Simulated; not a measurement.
# Relaxation around Al on the Si site in Si₃N₄

Al on the Si site in Si₃N₄, a crystal with space group P6₃/m: charge state −1, in a supercell of 126 atoms. The atoms were relaxed with PBEsol.

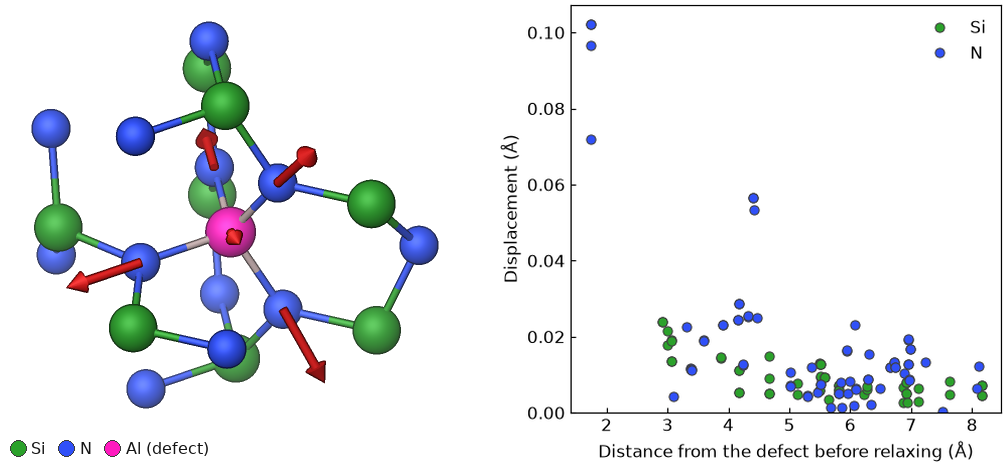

Left: the surroundings of the defect before relaxing, with arrows 15 times as long as the displacements. Right: how far each other atom moves.

The nearest neighbours of the Al atom are four N. Their distance from it grows from 1.74 to 1.83 Å on average. The largest displacement of another atom is 0.10 Å; beyond 4.4 Å, half the shortest distance between a defect and its periodic image, no atom moves by more than 0.06 Å.

Cost of the run (relaxation of atoms, PBEsol, AlSi53N72, 126 atoms, charge -1, k-mesh 1×1×1, cutoff 420 eV): 86 s of wall time on 8 threads of Arm Neoverse V2, shared host.
